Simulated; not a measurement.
# BP: the best doping with electrons

BP (space group F4̄3m, No. 216), a = 4.538 Å, at 600 K. Bands from the unnamed code (LDA, 18 × 18 × 18 k-points) were interpolated to a fine mesh. The Boltzmann equation is solved for rigid bands with a constant relaxation time τ.

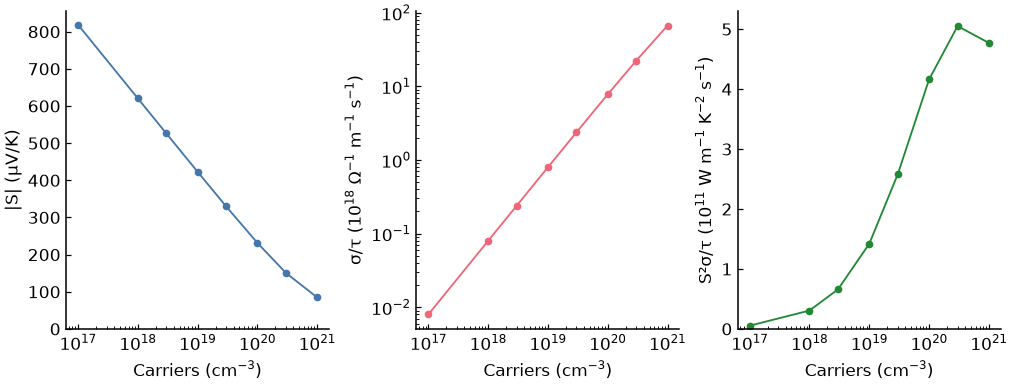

More electrons conduct better but lower |S|; S²σ weighs the two. Of the dopings shown, 3 × 10²⁰ cm⁻³ gives the largest S²σ/τ, 5.05 × 10¹¹ W m⁻¹ K⁻² s⁻¹, with |S| = 151 µV/K. To turn this into a power factor one needs τ, which these bands don't give: with τ = 10 fs it would be 50 µW cm⁻¹ K⁻². Dopants may not dissolve in such amounts.

Values given without a source come from calculations.

Wall times in the study that this comes from, which may hold more runs than are used here (unnamed code, LDA, BP, 2 atoms, cutoff 420 eV), all on 1 × NVIDIA GB300 Max-Q (shared by up to 2 runs) with 16 threads of Arm Neoverse V2, shared host:

| run | k-mesh | dense mesh | runs | wall time |
| --- | --- | --- | --- | --- |
| SCF | 6×6×6 | – | 1 | 1.3 s |
| SCF | 10×10×10 | – | 1 | 1.4 s |
| SCF, dense-mesh levels and bands, from a saved state | 10×10×10 | 18×18×18 | 1 | 1.6 s |
| SCF and states at listed k-points, from a saved state | 10×10×10 | – | 3 | 1 to 1.8 s each |

Each time is that of one step. Some steps read the files of earlier runs, which need not all be listed here.
